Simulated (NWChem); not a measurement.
**revM06-L/DGauss-TZVP run of CH3N (methanimine)**

What is the energy change on altering one bond length of CH3N (methanimine) at revM06-L/DGauss-TZVP? 

The results are computed with NWChem 7.3.0.

3 further runs of the same task are left out: 2 that didn't finish, 1 set aside as unsound or not needed.

**The experiment to reproduce.**

NIST CCCBDB quotes, for the gas: dipole moment 2 D.

The results are compared with them further down.

### 1 The molecule

CH3N has 5 atoms, charge 0, and is taken as a singlet. As SMILES, `C=N`. The coordinates come from a PBE0-D4/def2-TZVP relaxation.

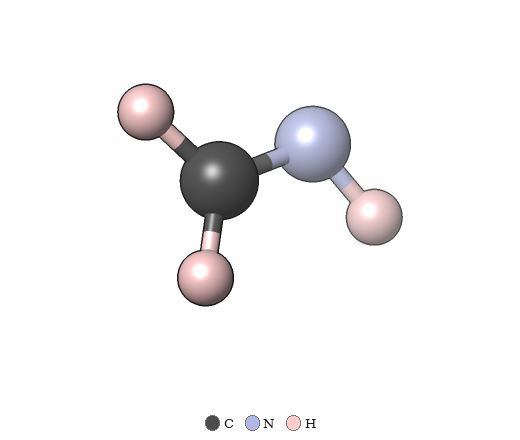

The structure, seen from a chosen angle (carbon dark grey, nitrogen light blue, hydrogen pink).

### 2 Energy and forces at revM06-L/DGauss-TZVP

The input, ch3n.nw:

```
echo
START ch3n
TITLE "CH3N revM06-L"
memory total 2200 mb

GEOMETRY units bohr noautosym nocenter noautoz
 C   -0.07029781  -0.73037915   0.07180959
 N    1.17767732   1.23644780  -0.42688913
 H   -2.06017942  -0.75702429   0.64760914
 H    0.86454970  -2.56416938  -0.06840809
 H    0.08825021   2.81531398  -0.22412152
END

BASIS "ao basis" spherical
 * library "tzvp (dft orbital)"
END

DFT
 xc revm06-l
 grid coarse
END

TASK dft gradient
```

Command:

```bash
nwchem ch3n.nw > ch3n.out
```

Log:

```text
[...]
          Wavefunction type:  closed shell.
          No. of atoms     :     5
          No. of electrons :    16
[...]
          Charge           :     0
          Spin multiplicity:     1
[...]
          AO basis - number of functions:    54
[...]
              XC Information
              --------------
                     revM06-L Method XC Functional
                      revM06-L Exchange Functional  1.000
                    revM06-L Correlation Potential  1.000
[...]
 d= 0,ls=0.0,diis     1    -94.5640014269 -1.28D+02  1.38D-02  4.24D-01     0.2
[...]
 d= 0,ls=0.0,diis     8    -94.6060727337  9.76D-08  8.25D-06  1.15D-06     1.3
         Total DFT energy =      -94.606072733681
      One electron energy =     -192.265444067458
           Coulomb energy =       77.959561473221
    Exchange-Corr. energy =      -13.352107360892
 Nuclear repulsion energy =       33.051917221447
[...]
  wavefunction    = closed shell
                         DFT ENERGY GRADIENTS
    atom               coordinates                        gradient
                 x          y          z           x          y          z
   1 C      -0.070298  -0.730379   0.071810   -0.000705  -0.004068   0.000488
   2 N       1.177677   1.236448  -0.426889   -0.001506   0.003143   0.000215
   3 H      -2.060179  -0.757024   0.647609    0.000832   0.001155  -0.000320
   4 H       0.864550  -2.564169  -0.068408   -0.000035   0.000661  -0.000037
   5 H       0.088250   2.815314  -0.224122    0.001413  -0.000891  -0.000346
[...]
```

Run time: 2.5 s. Hardware: 1 thread of AMD EPYC 9R45 (Zen 5), shared host; peak memory 0.11 GiB.

### 3 The distorted shape

The input, ch3n.nw:

```
start ch3n
title "CH3N gradient"
memory stack 880 mb heap 220 mb global 1100 mb
charge 0

geometry noautosym nocenter noautoz
  C        0.226050      -0.382975      -0.038175
  N        0.886450       0.657825      -0.302075
  H       -1.090200      -0.400600       0.342700
  H        0.720750      -1.353375      -0.112375
  H        0.309950       1.493325      -0.194775
end

basis spherical
  * library "tzvp (dft orbital)"
end

dft
  xc revm06-l
  grid coarse
  print low
end

task dft gradient
```

Command:

```bash
nwchem ch3n.nw > ch3n.out
```

Log:

```text
[...]
 d= 0,ls=0.0,diis     1    -94.5331171142 -1.27D+02  1.52D-02  4.58D-01     0.2
[...]
 d= 0,ls=0.0,diis     8    -94.5804777082  1.30D-07  9.64D-06  1.52D-06     1.2
         Total DFT energy =      -94.580477708205
      One electron energy =     -190.636337822679
           Coulomb energy =       77.083958537506
    Exchange-Corr. energy =      -13.268814659887
 Nuclear repulsion energy =       32.240716236855
[...]
                         DFT ENERGY GRADIENTS
    atom               coordinates                        gradient
                 x          y          z           x          y          z
   1 C       0.427173  -0.723718  -0.072140    0.057694  -0.013643  -0.015679
   2 N       1.675148   1.243109  -0.570839    0.011809   0.011044  -0.004183
   3 H      -2.060179  -0.757024   0.647609   -0.073643   0.001458   0.021138
   4 H       1.362020  -2.557508  -0.212358    0.005260   0.002275  -0.001678
   5 H       0.585721   2.821975  -0.368071   -0.001120  -0.001134   0.000402
 Task  times  cpu:        1.8s     wall:        1.8s
 Total times  cpu:        1.8s     wall:        1.8s
```

Run time: 2.4 s. Hardware: 1 thread of AMD EPYC 9R45 (Zen 5), shared host; peak memory 0.11 GiB.

### 4 Summary of results

Level: revM06-L/DGauss-TZVP.

```
                                                         quantity         value
                                        first shape: total energy  -94.60607 Eh
                                       first shape: dipole moment        1.97 D
                                         first shape: HOMO energy      -6.71 eV
                                         first shape: LUMO energy      -0.95 eV
                                       first shape: HOMO–LUMO gap       5.76 eV
                            first shape: largest force on an atom    0.214 eV/Å
                                    distorted shape: total energy  -94.58048 Eh
                        distorted shape: largest force on an atom    3.940 eV/Å
energy change with the C1–H3 bond stretched from 1.096 to 1.370 Å      0.696 eV
```

With the C1–H3 bond stretched from 1.096 to 1.370 Å the energy rises by 0.70 eV (16.1 kcal/mol). The first shape isn't relaxed at this level, so the change isn't measured from a minimum. The measured dipole moment is 2.00 D (NIST CCCBDB); the computed value is 0.03 D (1.5 %) too low.
